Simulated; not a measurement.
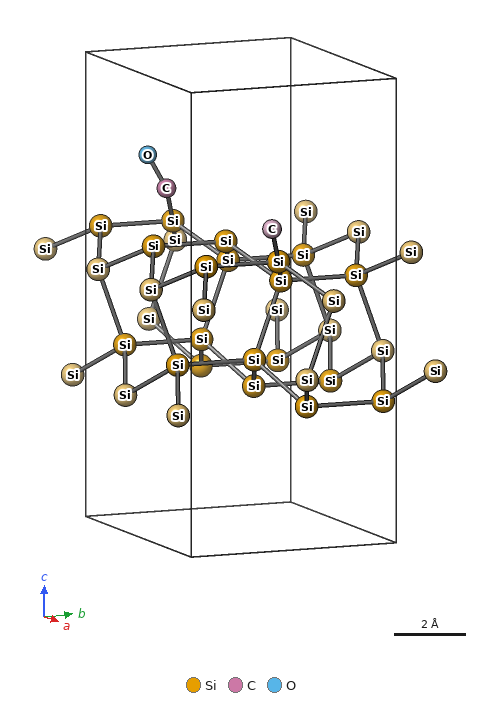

*The structure as given in the input (ball-and-stick view of the cell of the calculation, with the vacuum cut short, seen slightly off an axis; neighbours outside the cell are drawn fainter). An atom can appear more than once, as a periodic image.*

# Single-point calculation, with input and output: Si16CO

Si16CO (slab, 18 atoms in the cell), computed with DFT PBE, scalar-relativistic, plane waves, PAW, PAW set soft_1, no spin polarisation.

The structure derives from a Materials Project entry. Figures and captions count atoms from 1; the log counts them from 0 in places.

Input:
```yaml
crystal:
  lattice:
    - [7.7021643583, 0.0, 0.0]
    - [0.0, 6.3646812258, 0.0]
    - [0.0, 0.0, 22.2525434812]
  atoms:
    - { symbol: Si, position: [0.0, 0.9370679252, 0.1797547325] }
    - { symbol: Si, position: [0.5, 0.9370679252, 0.1797547325] }
    - { symbol: Si, position: [0.0, 0.5629320748, 0.1797547325] }
    - { symbol: Si, position: [0.5, 0.5629320748, 0.1797547325] }
    - { symbol: Si, position: [0.25, 0.4370679252, 0.2297135908] }
    - { symbol: Si, position: [0.75, 0.4370679252, 0.2297135908] }
    - { symbol: Si, position: [0.25, 0.0629320748, 0.2297135908] }
    - { symbol: Si, position: [0.75, 0.0629320748, 0.2297135908] }
    - { symbol: Si, position: [0.25, 0.9333044677, 0.3302593496] }
    - { symbol: Si, position: [0.75, 0.9333044677, 0.3302593496] }
    - { symbol: Si, position: [0.25, 0.5666955323, 0.3302593496] }
    - { symbol: Si, position: [0.75, 0.5666955323, 0.3302593496] }
    - { symbol: Si, position: [0.0, 0.425990753, 0.3708584364] }
    - { symbol: Si, position: [0.5, 0.425990753, 0.3708584364] }
    - { symbol: Si, position: [0.0, 0.074009247, 0.3708584364] }
    - { symbol: Si, position: [0.5, 0.074009247, 0.3708584364] }
    - { symbol: C, position: [0.1666666667, 0.3086635843, 0.4243354693] }
    - { symbol: O, position: [0.1666666667, 0.2175356897, 0.4694803971] }
basis:
  ecutwfc: 420
kpoints:
  mp_grid: { grid: [4, 4, 1] }
hamiltonian:
  xc: pbe
  pseudopotentials: { kind: paw, paw: { folder: soft_1 } }
scf:
  occupations: { method: gaussian, width: 0.05 }
output:
  forces: true
  eigenvalues: true
  write_density: true
  write_potential: true
  elf: true
  volumetric_format: npy
efield:
  axis: 3
  dipole_correction: true
  ramp_width: 0.04
```

Launch command:
```bash
dft run input.yaml --threads 1 --pin off --max-ram 3072MiB --backend cpu --events-out ev --progress --plain --runs-dir out
```

What the program printed:
```
Engine: dft, aarch64-unknown-linux-gnu
Pseudopotentials: kind: paw
Pseudopotential: Si, paw, valence charge 4, recommended cutoff 420 eV (normal), [file]
Pseudopotential: C, paw, valence charge 4, recommended cutoff 420 eV (normal), [file]
Pseudopotential: O, paw, valence charge 6, recommended cutoff 420 eV (normal), [file]
Functional definition: PBE
  parameter kappa = 0.804
  parameter beta = 0.06672455060314922
  exchange = pbe_x(kappa = kappa, mu = beta*pi^2/3)
  correlation = pbe_c(beta = beta)
Crystal: 18 atoms, lattice volume = 1090.860 Å³
Basis set: ecut = 420 eV, 21327 PW (Γ), exchange–correlation on 108×90×300 points (8 copies of the dense FFT grid, shifted against one another)
Bands: 55, of which v1, the nominal top of the filled ones, is band 37 counted from 1 (36 counted from 0)
Symmetry: 1 space group operations
Space group: P1 (ITA 1), of the structure as read, at distance tolerance 1.0e-4 Å
k-points: 10 of 16 (time reversal used)
Non-local potential: Si, projectors of the file, l = 0: 2, l = 1: 2, l = 2: 1
Non-local potential: C, projectors of the file, l = 0: 2, l = 1: 2, l = 2: 1
Non-local potential: O, projectors of the file, l = 0: 2, l = 1: 2, l = 2: 1
PAW form: soft (Blöchl's): semilocal exchange-correlation on the pseudo side does not see the compensation charge
PAW one-centre angular grid: Si, 110 points (default); XC on 64 Gauss nodes
PAW one-centre angular grid: C, 110 points (default); XC on 64 Gauss nodes
PAW one-centre angular grid: O, 110 points (default); XC on 64 Gauss nodes
Initial density: superposition of atomic densities (neutral atoms: chi_scale 0, normalization atom)
Initial wavefunctions: pseudopotential atomic-orbital guess
Functional: x = pbe(κ = 0.804, μ = 0.2195149727645171), c = pbe(β = 0.06672455060314922)
SCF iter   1: F=—  HF=-10983.727527 eV  |F-HF|=—  |Δ(HF+E_count)|=         —  Δρ=3.21e-2  dr2=1.47e1  ethr=3.10e-3  p=0.000 e·Å  D=6.79e-9 V/Å  ΔV_dip=-0.00 eV  dr2_dipole=5.92e-1  V_vac-E_F(+/−)=6.32/6.32 eV  ⟨swp⟩=8.8  Hψ=3400  notcnv=0  defer=28
efield: sawtooth ramp at fractional position 0.8046 (placed from the atoms, in the widest stretch of the axis that holds none; the zero of the levels goes with the place), width 0.0400; the density the first Hamiltonian is built on has a dipole p = 0.000 e·Å; the dipole correction subtracts the counter field D = 6.79e-9 V/Å, which shifts the + side's vacuum level by -0.00 eV against the − side's; the planar-averaged density in the ramp window peaks in size at 1.8e-7 e/Å³
preconditioner: auto → LDOS  [metal: Δε(μ)=0.039 eV  Ē_g=7.801 eV  σ=0.050 eV  W_gap=0.42  n_scr=102 (ndim 8)  ℏωp=9.5 eV  f_vac=0.584  D(μ)=6.41/eV (n_scr^D=22)  β→1.0]
SCF iter   2: F=—  HF=-10980.822907 eV  |F-HF|=—  |Δ(HF+E_count)|=    2.90e0  Δρ=1.17e-2  dr2=2.93e0  ethr=3.10e-3  p=0.070 e·Å  D=1.16e-2 V/Å  ΔV_dip=-0.26 eV  dr2_dipole=3.25e-2  V_vac-E_F(+/−)=4.37/4.62 eV  ⟨swp⟩=5.0  Hψ=1500  notcnv=0  defer=125
SCF iter   3: F=—  HF=-10980.480217 eV  |F-HF|=—  |Δ(HF+E_count)|=   3.43e-1  Δρ=3.87e-3  dr2=3.99e-1  ethr=3.10e-3  p=0.017 e·Å  D=2.79e-3 V/Å  ΔV_dip=-0.06 eV  dr2_dipole=2.99e-3  V_vac-E_F(+/−)=4.90/4.96 eV  ⟨swp⟩=3.1  Hψ=956  notcnv=0  defer=125
SCF iter   4: F=—  HF=-10980.416550 eV  |F-HF|=—  |Δ(HF+E_count)|=   6.37e-2  Δρ=1.22e-3  dr2=3.28e-2  ethr=5.39e-4  p=0.008 e·Å  D=1.25e-3 V/Å  ΔV_dip=-0.03 eV  dr2_dipole=1.08e-3  V_vac-E_F(+/−)=4.81/4.84 eV  ⟨swp⟩=3.2  Hψ=992  notcnv=0  defer=125
SCF iter   5: F=—  HF=-10980.415564 eV  |F-HF|=—  |Δ(HF+E_count)|=   9.85e-4  Δρ=5.92e-4  dr2=7.54e-3  ethr=4.43e-5  p=-0.003 e·Å  D=-4.35e-4 V/Å  ΔV_dip=0.01 eV  dr2_dipole=5.68e-6  V_vac-E_F(+/−)=4.80/4.79 eV  ⟨swp⟩=2.0  Hψ=815  notcnv=0  defer=125
SCF iter   6: F=—  HF=-10980.415863 eV  |F-HF|=—  |Δ(HF+E_count)|=   2.98e-4  Δρ=1.98e-4  dr2=1.12e-3  ethr=1.02e-5  p=-0.005 e·Å  D=-8.06e-4 V/Å  ΔV_dip=0.02 eV  dr2_dipole=3.99e-5  V_vac-E_F(+/−)=4.79/4.77 eV  ⟨swp⟩=2.0  Hψ=762  notcnv=0  defer=125
SCF iter   7: F=—  HF=-10980.415933 eV  |F-HF|=—  |Δ(HF+E_count)|=   7.00e-5  Δρ=6.48e-5  dr2=1.35e-4  ethr=1.52e-6  p=-0.008 e·Å  D=-1.29e-3 V/Å  ΔV_dip=0.03 eV  dr2_dipole=1.37e-6  V_vac-E_F(+/−)=4.79/4.76 eV  ⟨swp⟩=2.5  Hψ=718  notcnv=0  defer=125
SCF iter   8: F=—  HF=-10980.415934 eV  |F-HF|=—  |Δ(HF+E_count)|=   1.67e-6  Δρ=2.26e-5  dr2=1.36e-5  ethr=1.83e-7  p=-0.008 e·Å  D=-1.38e-3 V/Å  ΔV_dip=0.03 eV  dr2_dipole=2.11e-8  V_vac-E_F(+/−)=4.79/4.76 eV  ⟨swp⟩=2.0  Hψ=694  notcnv=0  defer=125
SCF iter   9: F=—  HF=-10980.416038 eV  |F-HF|=—  |Δ(HF+E_count)|=   1.03e-4  Δρ=8.51e-6  dr2=2.10e-6  ethr=1.84e-8  p=-0.008 e·Å  D=-1.40e-3 V/Å  ΔV_dip=0.03 eV  dr2_dipole=4.94e-8  V_vac-E_F(+/−)=4.79/4.76 eV  ⟨swp⟩=2.2  Hψ=874  notcnv=0  defer=125
SCF iter  10: F=—  HF=-10980.416039 eV  |F-HF|=—  |Δ(HF+E_count)|=   1.48e-6  Δρ=3.74e-6  dr2=5.16e-7  ethr=2.84e-9  p=-0.008 e·Å  D=-1.40e-3 V/Å  ΔV_dip=0.03 eV  dr2_dipole=2.98e-8  V_vac-E_F(+/−)=4.79/4.76 eV  ⟨swp⟩=2.0  Hψ=691  notcnv=0  defer=125
SCF iter  11: F=-10980.416040 eV  HF=-10980.416040 eV  |F-HF|=4.95e-8  |Δ(HF+E_count)|=   3.12e-7  Δρ=1.46e-6  dr2=5.87e-8  ethr=1.35e-10  p=-0.008 e·Å  D=-1.41e-3 V/Å  ΔV_dip=0.03 eV  dr2_dipole=2.89e-9  V_vac-E_F(+/−)=4.79/4.76 eV  ⟨swp⟩=27.3  Hψ=6634  notcnv=0
SCF 1 converged in 11 iterations: F = -10980.416040 eV  dr2 = 5.87e-8
  greatest PAW one-centre occupation: 0.888 electrons in one spin orbital (limit 2), on the O atom at site 17 (counted from 0), in its partial waves of l = 0
```

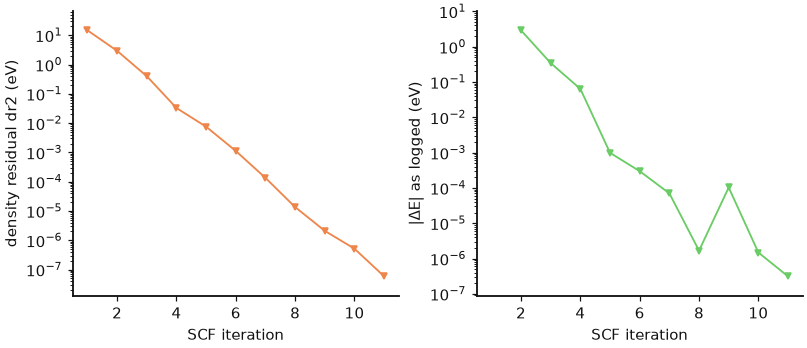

*Convergence of the self-consistent field: density residual dr2 and size of the energy change against the SCF iteration.*

The residual falls at every step.

```
WARN: The input density's exchange-correlation potential varies sharply where the density is thin. Do not read a vacuum level from v_tot or v_xc, or from such a field of the output density. On a cell that repeats whose density bears no net charge and no dipole along the vacuum's axis use v_es (v_loc + v_h of the components); under efield.dipole_correction with no amplitude use v_es + v_field, which holds any external_charges[].barrier, or the levels of the report's work_function block, which leave it out; under a non-zero efield.amplitude the vacuum is tilted and has no level; on a cell that repeats and bears such a dipole with no correction it is tilted too, and efield.dipole_correction with no amplitude gives each side of its ramp a level where efield: is served; in a cell that repeats whose density bears a net charge (total_charge, or a fill off its count) it is curved and has none; of a slab under crystal.periodic whose density bears no net charge use v_es, which has a level on each side, short of where the two are joined; of another it falls or rises all the way out and has none; of a slab beside external_charges read slab_vacuum_level instead, which it has where they leave it neutral. The grid or the basis barely resolves most such structure, and the values can differ between equally converged runs; as a rule a tighter scf.convergence.dr2_threshold does not remove it. Where the density itself ripples (under the LDA too) a higher basis.ecutwfc lessens it. The files hold the spikes' plane waves up to the density's cutoff. Files: v_tot and the like, and their columns of v_z.tsv (output.write_potential); v_xc and the like, and their columns of v_comp_z.tsv (output.write_potential_components); where files of the output density stand in their place, no point of their own thin density is over the threshold below, and this is of outcome.potential() and, of a run that writes arrays (npy), the arrays of these names. Measured: with its Gaussian average of σ = 0.25 Å subtracted twice, the exchange-correlation potential is over 0.1 eV at 7 of the grid points where the equally averaged density (valence and model cores) is under 1e-3 e/Å³, and 0.110 eV at the most among them, at an averaged density of 5.8e-8 e/Å³. See output.write_potential in the manual, Limitations
SCF converged after 11 iterations
Free energy (F): -10980.416040 eV
Harris-Foulkes:  -10980.416040 eV  (|F-HF|=4.95e-8)
Internal energy: -10980.406010 eV  (E = F + TS)
E sigma→0 (E₀):  -10980.411025 eV
Entropy (-TS):   -0.010030 eV (-0.557 meV/atom)
Fermi energy:    -1.347306 eV
Dipole field:    D = -0.001436 V/Å  (p = -0.008659 e·Å, saw-weighted, corrected)
Work function:   Φ+ = 4.7919 eV   Φ− = 4.7600 eV
Levels:          The Fermi level and band energies are counted from a zero that moves with the ramp; work functions are not
--- Per-component energies (eV) ---
  E_band       = -513.706657
  E_kinetic    = 888.674901
  E_local      = -18307.487411  (includes V_loc(G=0)·N_el)
  E_nonlocal   = 443.319803
  E_hartree    = 8716.742032
  E_xc         = -1010.822161
  E_vxc        = -897.605519  (∫ρ·V_xc dr)
  E_paw        = -8445.186092  (= ΣΔE_a)
  E_vpaw       = -74.034514  (= ΣTr[D̂ρ^β])
  E_aug_tail   = 0.001413  (compensation charges beyond the density's cutoff)
  E_efield     = 0.000006  (sawtooth field / dipole correction)
  E_vefield    = -0.055544  (∫n·V_field dr)
  E_ewald      = 6734.351499
  E_smearing   = -0.010030  (= −TS)
  E_closure    = -0.000000  (closes the sum)
  Σ components = -10980.416040   (vs F -10980.416040, Δ=0.00e0)
--- Forces (eV/Å), atoms counted from 1 ---
  atom   1  Si    -0.02181772    -0.76771037     0.59375554
  atom   2  Si    -0.04406306    -0.53068945     0.49360991
  atom   3  Si     0.05666295     0.78474283     0.68065418
  atom   4  Si     0.08749115     0.56661434     0.63118478
  atom   5  Si     0.16603837     0.11528499    -0.57728973
  atom   6  Si    -0.06263804    -0.00132210    -0.54963777
  atom   7  Si     0.01324700     0.03656263    -0.60719114
  atom   8  Si     0.00197631     0.01372576    -0.60760399
  atom   9  Si    -0.01102456    -0.17003290    -0.09111581
  atom  10  Si    -0.11137764    -0.06993671    -0.16360990
  atom  11  Si     0.00813064     0.21533972    -0.84453728
  atom  12  Si    -0.59336556     0.20545059    -0.20500685
  atom  13  Si     0.31575665     0.86917161    -0.46988162
  atom  14  Si    -0.24682712    -0.09990149     0.01365246
  atom  15  Si    -0.40719176    -1.10299251    -0.98702403
  atom  16  Si     0.08332782     0.07646992    -0.09932821
  atom  17  C     -0.07564286     0.53174959     0.33633727
  atom  18  O      0.84128935    -0.67251268     2.45308348
  max |Σ_I F_I| component: 5.13e-5 eV/Å
--- Band table (eV; the first three rows and the last of 10) ---
  k-point 0: bands = ["-25.2114", "-13.5711", "-12.3371", "-11.3806", "-11.1913", "-10.7091", "-10.1681", "-9.7062", "-9.4146", "-9.3458", "-9.0310", "-8.9663", "-8.3971", "-8.1210", "-8.0461", "-7.6473", "-7.1785", "-6.9968", "-6.5285", "-5.5979", "-5.4905", "-5.1481", "-4.9680", "-4.6655", "-4.3575", "-4.0251", "-3.9617", "-3.4034", "-3.0519", "-2.8798", "-2.7010", "-2.5748", "-2.4537", "-2.0943", "-1.8338", "-1.5943", "-1.4974", "-1.3379", "-0.9799", "-0.4431", "-0.0168", "0.1457", "0.3438", "0.7024", "0.9320", "1.3855", "1.4181", "1.6072", "1.6532", "1.8506", "1.9397", "2.0278", "2.0998", "2.4138", "2.7572"]
  k-point 1: bands = ["-25.2114", "-13.4733", "-12.2522", "-11.3499", "-11.1362", "-10.9974", "-10.2296", "-9.9139", "-9.7882", "-9.6142", "-8.8794", "-8.7573", "-8.4777", "-7.9398", "-7.8373", "-7.4966", "-7.3272", "-7.1744", "-6.4684", "-5.5819", "-5.0455", "-4.8654", "-4.6159", "-4.1958", "-4.0600", "-3.8344", "-3.5439", "-3.4055", "-3.3198", "-3.0356", "-2.8737", "-2.7540", "-2.4547", "-2.2014", "-2.0414", "-1.8299", "-1.5283", "-1.3822", "-1.0139", "-0.6757", "-0.1248", "-0.0554", "0.2906", "0.3910", "0.7389", "0.9507", "1.2764", "1.5134", "1.6511", "1.7396", "1.9072", "2.0684", "2.2637", "2.4288", "2.4645"]
  k-point 2: bands = ["-25.2114", "-13.3528", "-12.1338", "-11.6859", "-10.8473", "-10.6914", "-10.6567", "-10.4676", "-9.9704", "-9.5101", "-8.8377", "-8.6644", "-8.3511", "-8.1008", "-7.9123", "-7.8617", "-7.3172", "-6.6685", "-6.0166", "-5.3822", "-5.1843", "-4.1244", "-4.0406", "-3.8328", "-3.7535", "-3.6821", "-3.6348", "-3.6019", "-3.4254", "-3.3829", "-3.0875", "-2.5087", "-2.4311", "-2.4016", "-2.2880", "-1.9866", "-1.8680", "-1.3150", "-1.0031", "-0.5598", "-0.5128", "-0.0300", "0.3716", "0.4022", "0.4743", "0.6415", "0.8748", "0.9804", "1.0919", "1.2970", "1.5981", "1.7281", "1.8183", "2.3215", "2.5118"]
  k-point 9: bands = ["-25.2114", "-13.2904", "-11.6893", "-11.6515", "-11.5913", "-11.0771", "-10.4858", "-10.3631", "-10.2798", "-9.8997", "-8.8153", "-8.5692", "-7.8110", "-7.4302", "-7.3196", "-7.1303", "-6.7804", "-6.1364", "-6.1156", "-6.0290", "-5.8279", "-4.7823", "-4.5760", "-4.5357", "-4.1207", "-4.0329", "-4.0191", "-3.8874", "-3.5047", "-3.3725", "-3.2457", "-3.2335", "-3.0772", "-2.0174", "-1.8443", "-1.7958", "-1.6094", "-1.3085", "-1.0314", "-0.8319", "-0.6820", "0.1913", "0.6184", "1.0597", "1.1501", "1.3817", "1.7064", "1.9629", "2.0914", "2.1569", "2.3494", "2.6546", "2.7110", "2.8761", "3.0545"]
```

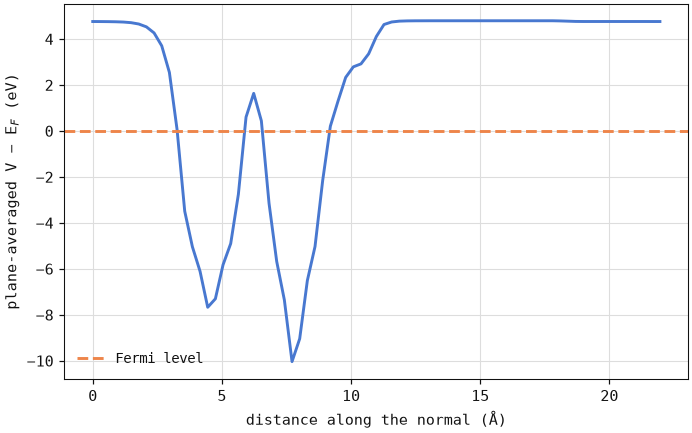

*Plane average of the electrostatic potential energy of an electron across the cell, from the Fermi level.*

The vacuum level lies 4.79 eV above the Fermi level on the upper side and 4.76 eV on the lower.

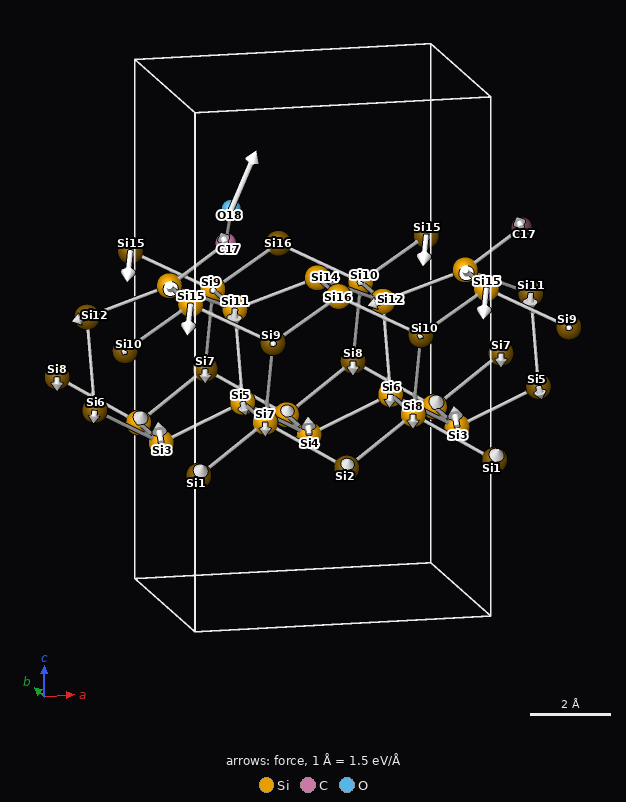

*Forces on the atoms as white arrows (ball-and-stick view of the cell of the calculation, with the vacuum cut short, seen slightly off an axis; neighbours outside the cell are drawn fainter; atoms are numbered from 1 in the order of the input); the smallest are left out.*

The largest act on O18 (2.68 eV/Å); Si15 (1.54 eV/Å); Si3, Si13 (1.04 eV/Å); Si1 (0.97 eV/Å), among others. The geometry is not a stationary point of this energy.

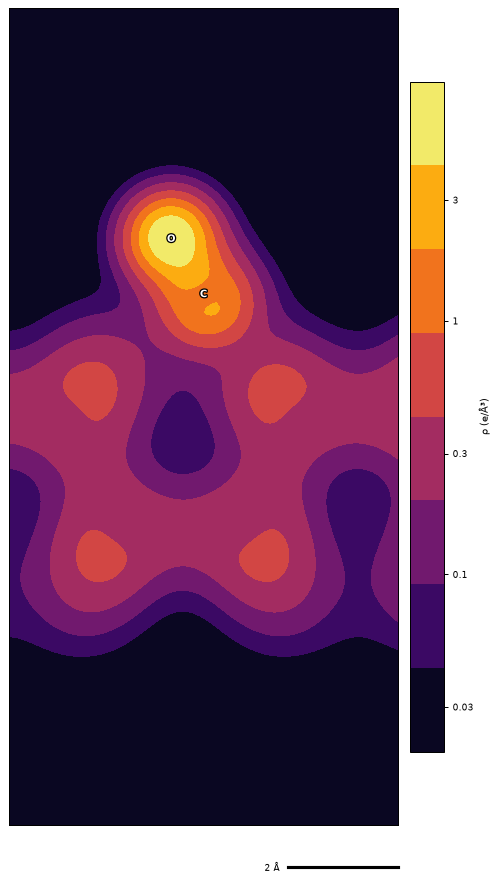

*Valence charge density (pseudo) on the (100) plane of the calculation cell, a cut from vacuum to vacuum.*

The section cuts through C and O sites. C–O (1.16 Å): the density is about 3.8 e/Å³ at the midpoint. The density dies away to nearly zero in the vacuum. Core electrons are frozen (PAW), so the fields are smoothed inside the atomic spheres.

Key numbers:

- outcome: converged
- electrons treated: 74
- free energy: −10980.4160 eV
- work function, top face: 4.79 eV
- work function, bottom face: 4.76 eV
- Fermi energy: −1.347 eV
- gap on the k-point mesh: none (metallic)
- work function (upper face): 4.79 eV
- largest force (length of the vector): 2.679 eV/Å
- hardware: 1 thread of Arm Neoverse V1, 24 GiB of memory available, shared host
- wall time: 86 s
- peak memory: 1.1 GiB

Notes:

The program warns: the exchange-correlation potential is rough where the density is thin.
